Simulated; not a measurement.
## Run report: Si (charge −0.5), single-point calculation

Si (I4/mmm, 4 atoms in the cell, total charge −0.5), computed with DFT PBE, scalar-relativistic, plane waves, PAW, no spin polarisation.

The structure derives from a Materials Project entry. Figures and captions count atoms from 1; the log counts them from 0 in places.

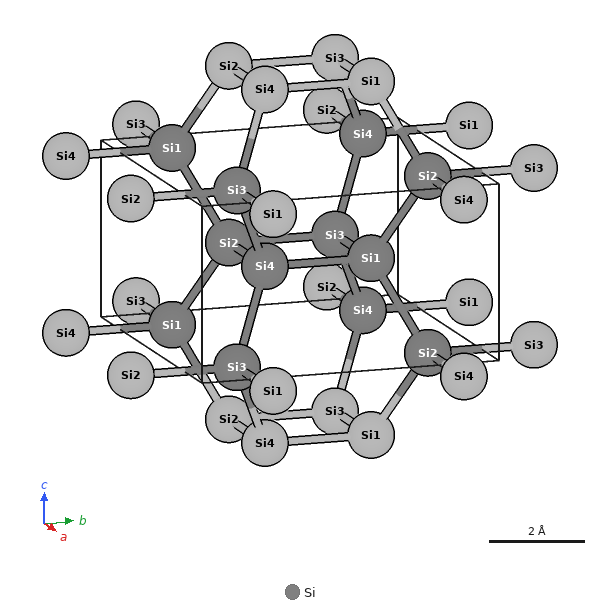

Fig. 1: The structure (ball-and-stick view of the cell 2 times as large as that of the calculation, set on its symmetry axes, seen slightly off an axis; neighbours outside the cell are drawn fainter; atoms are numbered from 1 in the order of the input). Near neighbours in the crystal (not all of them lie inside the picture): Si has 4 Si at 2.34 to 2.38 Å.

Key numbers

```csv
quantity,value
outcome,converged
space group (tolerance 0.01 Å),I4/mmm (139)
electrons treated,16.500
free energy,−2539.5581 eV
Fermi energy,6.668 eV
gap on the k-point mesh,none (metallic)
pressure,−1.12 GPa
largest force (length of the vector),0.215 eV/Å
hardware,"2 threads of Arm Neoverse N1, 98 GiB of memory available, shared host"
wall time,35 s (CPU time 70 s)
peak memory,0.42 GiB
```

Input
```yaml
crystal:
  lattice:
    - [0.0, 0.0, 3.84477132]
    - [-3.32544429, 3.32544429, 1.92238566]
    - [-3.32544429, -3.32544429, 1.92238566]
  atoms:
    - { symbol: Si, position: [0.17880106, 0.0, 0.64239788] }
    - { symbol: Si, position: [0.82119894, 0.0, 0.35760212] }
    - { symbol: Si, position: [0.82119894, 0.35760212, 0.0] }
    - { symbol: Si, position: [0.17880106, 0.64239788, 0.0] }
total_charge: -0.5
basis:
  ecutwfc: 500
  fft_grid_basis: typed
kpoints:
  mp_grid: { grid: [10, 10, 10] }
hamiltonian:
  xc: pbe
  pseudopotentials: { kind: paw }
scf:
  occupations: { method: gaussian, width: 0.05 }
output:
  forces: true
  stress: true
  eigenvalues: true
  bader: true
  write_density: true
  volumetric_format: npy
```

Launch command:
```bash
dft run input.yaml --threads 2 --pin off --max-ram 4096MiB --backend cpu --events-out ev --progress --plain --runs-dir out
```

What the program printed
```
Engine: dft, aarch64-unknown-linux-gnu
Pseudopotentials: kind: paw
Pseudopotential: Si, paw, valence charge 4, recommended cutoff 420 eV (normal), Si.paw
Functional definition: PBE
  parameter kappa = 0.804
  parameter beta = 0.06672455060314922
  exchange = pbe_x(kappa = kappa, mu = beta*pi^2/3)
  correlation = pbe_c(beta = beta)
Crystal: 4 atoms, lattice volume = 85.035 Å³
Basis set: ecut = 500 eV, 2111 PW (Γ), exchange–correlation on 60×80×80 points (8 copies of the dense FFT grid, shifted against one another)
Bands: 13, of which v1, the nominal top of the filled ones, is band 8 counted from 1 (7 counted from 0)
Symmetry: 16 space group operations
Space group: I4/mmm (ITA 139), of the structure as read, at distance tolerance 4.4e-5 Å
k-points: 102 of 1000
Non-local potential: Si, projectors of the file, l = 0: 2, l = 1: 2, l = 2: 2
PAW form: soft (Blöchl's): semilocal exchange-correlation on the pseudo side does not see the compensation charge
PAW one-centre angular grid: Si, 110 points (default); XC on 64 Gauss nodes
Initial density: superposition of atomic densities (neutral atoms scaled as one to the charged cell's electrons: chi_scale 0, normalization atom), corrected by the library's trained network
Initial wavefunctions: pseudopotential atomic-orbital guess
Functional: x = pbe(κ = 0.804, μ = 0.2195149727645171), c = pbe(β = 0.06672455060314922)
SCF iter   1: F=—  HF=-2539.579673 eV  |F-HF|=—  |Δ(HF+E_count)|=         —  Δρ=6.60e-3  dr2=7.59e-2  ethr=1.77e-3  ⟨swp⟩=6.5  Hψ=9543  notcnv=0
preconditioner: auto → Kerker (q_TF=auto, 2.076 Å⁻¹)  [metal: Δε(μ)=0.014 eV  Ē_g=7.955 eV  σ=0.050 eV  W_gap=0.16  n_scr=16 (ndim 8)  ℏωp=16.4 eV  f_vac=0.000  D(μ)=2.58/eV (n_scr^D=16)]
SCF iter   2: F=—  HF=-2539.565674 eV  |F-HF|=—  |Δ(HF+E_count)|=   1.40e-2  Δρ=4.07e-3  dr2=3.14e-2  ethr=4.60e-4  ⟨swp⟩=1.0  Hψ=2146  notcnv=0
SCF iter   3: F=—  HF=-2539.557242 eV  |F-HF|=—  |Δ(HF+E_count)|=   8.43e-3  Δρ=8.30e-4  dr2=9.56e-4  ethr=1.91e-4  ⟨swp⟩=2.8  Hψ=2485  notcnv=0  defer=2
SCF iter   4: F=—  HF=-2539.558022 eV  |F-HF|=—  |Δ(HF+E_count)|=   7.80e-4  Δρ=1.79e-4  dr2=2.98e-5  ethr=5.79e-6  ⟨swp⟩=2.3  Hψ=2136  notcnv=0  defer=2
SCF iter   5: F=—  HF=-2539.558084 eV  |F-HF|=—  |Δ(HF+E_count)|=   6.14e-5  Δρ=4.75e-5  dr2=3.83e-6  ethr=1.80e-7  ⟨swp⟩=2.1  Hψ=2105  notcnv=0  defer=7
SCF iter   6: F=—  HF=-2539.558089 eV  |F-HF|=—  |Δ(HF+E_count)|=   5.61e-6  Δρ=1.28e-5  dr2=3.62e-7  ethr=2.32e-8  ⟨swp⟩=2.0  Hψ=2094  notcnv=0  defer=7
SCF iter   7: F=-2539.558090 eV  HF=-2539.558090 eV  |F-HF|=9.07e-9  |Δ(HF+E_count)|=   1.89e-7  Δρ=3.26e-6  dr2=1.76e-8  ethr=6.06e-10  ⟨swp⟩=7.8  Hψ=6991  notcnv=0
SCF 1 converged in 7 iterations: F = -2539.558090 eV  dr2 = 1.76e-8
  greatest PAW one-centre occupation: 0.644 electrons in one spin orbital (limit 2), on the Si atom at site 3 (counted from 0), in its partial waves of l = 0
```

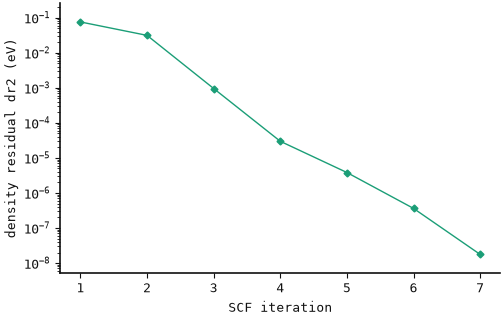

Fig. 2: Convergence of the self-consistent field: density residual dr2 against the SCF iteration. The residual falls at every step.

```
SCF converged after 7 iterations
Free energy (F): -2539.558090 eV
Harris-Foulkes:  -2539.558090 eV  (|F-HF|=9.07e-9)
Internal energy: -2539.554622 eV  (E = F + TS)
E sigma→0 (E₀):  -2539.556356 eV
Entropy (-TS):   -0.003467 eV (-0.867 meV/atom)
Fermi energy:    6.668105 eV
--- Per-component energies (eV) ---
  E_band       = 11.900961
  E_kinetic    = 166.770406
  E_local      = -138.159624  (includes V_loc(G=0)·N_el)
  E_nonlocal   = 105.601298
  E_hartree    = 40.081922
  E_xc         = -225.093051
  E_vxc        = -192.539261  (∫ρ·V_xc dr)
  E_paw        = -2051.224251  (= ΣΔE_a)
  E_vpaw       = -9.935874  (= ΣTr[D̂ρ^β])
  E_aug_tail   = 0.000018  (compensation charges beyond the density's cutoff)
  E_ewald      = -437.531341
  E_smearing   = -0.003467  (= −TS)
  E_closure    = 0.000000  (closes the sum)
  E_deformation_potential = -5.918505  (in the stress; not in F)
  Σ components = -2539.558090   (vs F -2539.558090, Δ=0.00e0)
--- Forces (eV/Å), atoms counted from 1 ---
  atom   1  Si    -0.15193822    -0.15193822    -0.00000000
  atom   2  Si     0.15193822     0.15193822     0.00000000
  atom   3  Si     0.15193822    -0.15193822     0.00000000
  atom   4  Si    -0.15193822     0.15193822     0.00000000
  max |Σ_I F_I| component: 5.55e-17 eV/Å
--- Stress (GPa, compression-positive) ---
       -1.066377       0.000000       0.000000
        0.000000      -1.066377       0.000000
        0.000000       0.000000      -1.226350
  P = ⅓ Tr σ = -1.1197 GPa (-11.197 kbar)
--- Band table (eV; the first three rows and the last of 102) ---
  k-point 0: bands = ["-6.2981", "-2.0657", "0.1844", "0.1844", "2.0079", "4.2730", "4.2730", "5.1836", "7.1911", "7.3032", "7.3032", "8.0358", "8.0358"]
  k-point 1: bands = ["-6.2427", "-2.3001", "0.2003", "0.2283", "2.2951", "4.2086", "4.2594", "4.8335", "6.9919", "7.3665", "7.6975", "7.9585", "8.0303"]
  k-point 2: bands = ["-6.0791", "-2.8494", "0.2570", "0.3544", "2.9380", "4.0607", "4.1774", "4.2243", "6.5794", "7.7903", "7.8448", "7.8457", "8.6800"]
  k-point 101: bands = ["-4.1986", "-2.2147", "-2.1336", "-1.0986", "2.2781", "3.5371", "3.6238", "3.8244", "6.1729", "7.0305", "7.2900", "8.1452", "10.8403"]
--- Bader charges: 4 sites ---
  site symbol  charge [e]  shift [e]
     0     Si     -0.1250     0.0000
     1     Si     -0.1250     0.0000
     2     Si     -0.1250     0.0000
     3     Si     -0.1250     0.0000
  estimated error of the sums over rays = 6.4e-5 e
```

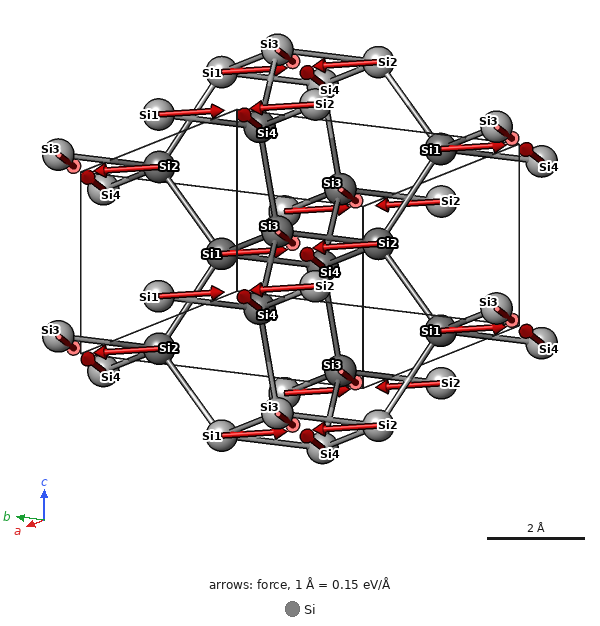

Fig. 3: Forces on the atoms as red arrows (ball-and-stick view of the cell 2 times as large as that of the calculation, set on its symmetry axes, seen at an oblique angle; neighbours outside the cell are drawn fainter; atoms are numbered from 1 in the order of the input). The largest act on all 4 Si atoms (0.21 eV/Å). The geometry is not a stationary point of this energy.

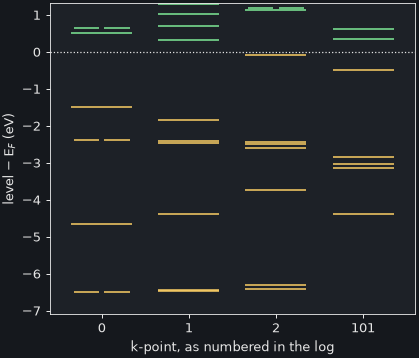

Fig. 4: Kohn–Sham levels near the Fermi level (dotted) at the few k-points that the log prints; levels within 0.02 eV of each other stand side by side. The system is metallic on the full mesh.
